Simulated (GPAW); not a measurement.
Consider MgSe (P6_3mc).

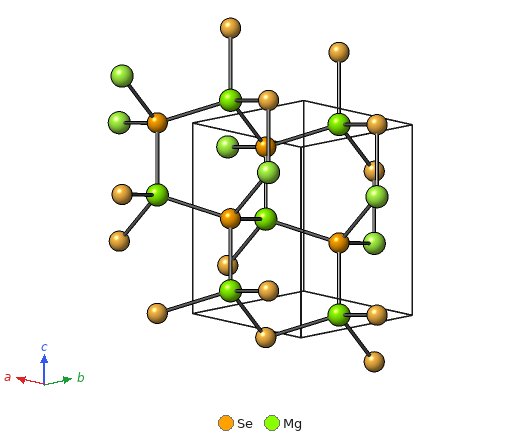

The structure (selenium orange, magnesium green). 2×1×1 cells are drawn. Some periodic images of atoms are drawn too.

```xyz
4
Lattice="4.2215 0.0000 0.0000 -2.1107 3.6559 0.0000 0.0000 0.0000 6.8167" Properties=species:S:1:pos:R:3 pbc="T T T"
Se    0.0000    2.4373    2.5678
Se    2.1107    1.2186    5.9761
Mg    0.0000    2.4373    6.8052
Mg    2.1107    1.2186    3.3969
```

Absorber: atom 1, with 4 Mg at 2.57 Å (tetrahedral, site symmetry 3m). Method: GPAW, LDA, full core hole (charged cell), 12-atom cell with 7.3 Å between holes, 3×3×3 k points, dipole transitions, Gaussian full width 2.33 eV up to 4 eV, rising linearly to 3.5 eV at 25 eV.

Question: What does the Se K edge look like?

Main maxima up to 30 eV above the zero (height): 4.4 eV (1.64) and 15.6 eV (1.16). A K edge sees empty p states on the absorber. 

The Se K spectrum (energy from the lowest empty level; intensity scaled to a mean of 1 over the first 20 eV; polarised curves are means over the symmetry-equivalent atoms):

```
E (eV)  isotropic  ε ⊥ c  ε ∥ c
  -2.0       0.00   0.00   0.00
  -0.5       0.02   0.02   0.02
   1.0       0.30   0.30   0.30
   2.5       1.04   1.06   1.01
   4.0       1.60   1.64   1.53
   5.5       1.47   1.41   1.60
   7.0       1.00   1.03   0.93
   8.5       0.78   0.78   0.78
  10.0       0.74   0.72   0.77
  11.5       0.93   0.94   0.91
  13.0       1.01   1.02   0.98
  14.5       1.10   1.08   1.14
  16.0       1.16   1.14   1.19
  17.5       1.02   1.03   1.02
  19.0       0.95   0.97   0.91
  20.5       0.96   0.98   0.93
  22.0       0.96   0.98   0.91
  23.5       0.88   0.90   0.84
  25.0       0.77   0.76   0.79
  26.5       0.68   0.64   0.76
  28.0       0.63   0.60   0.70
  29.5       0.63   0.62   0.65
  31.0       0.68   0.68   0.67
```

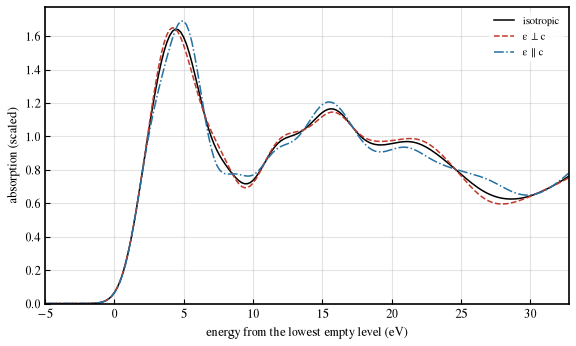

The Se K edge.

The script folds with a Gaussian, whereas the core hole's own line is a Lorentzian, so the onset is too steep and the first peak too high. The mesh is coarse (0.35 Å⁻¹ between points), so small maxima may be mesh ripples. The structure is a computed Materials Project entry and may be a hypothetical form.

Wall times of the underlying runs (GPAW, LDA, MgSe, cutoff 430 eV), all on 4 MPI ranks of Intel Xeon Platinum 8488C (Sapphire Rapids), shared host:

| run | atoms | k-mesh | spectrum's k-mesh | empty bands | core hole | wall time |
| --- | --- | --- | --- | --- | --- | --- |
| SCF | 4 | 7×7×4 | – | – | – | 19 s |
| core-level spectrum | 12 | 3×3×3 | 3×3×3 | 190 | FCH | 2 min |

[Banner, clock and machine lines of the logs are left out without a mark of their own.]

[Logs are printed without paths, hosts, clocks, repeated set-up lines and the standing remarks that a program may print on its own settings, such as how far it seeks lower states.]

[Hosts, paths, dates, database ids (printed as entryN), source tags and the programs' standing remarks are cut or masked in the printed files.]

[Lists of maxima count a maximum above −3 eV only where it reaches 4 % of the highest in the window and stands out from its surroundings by 2 % of it (1.5 % where it reaches 55 %); shoulders and weaker maxima are passed over, and of the rest the first, up to two pre-edge ones and the few strongest are named.]
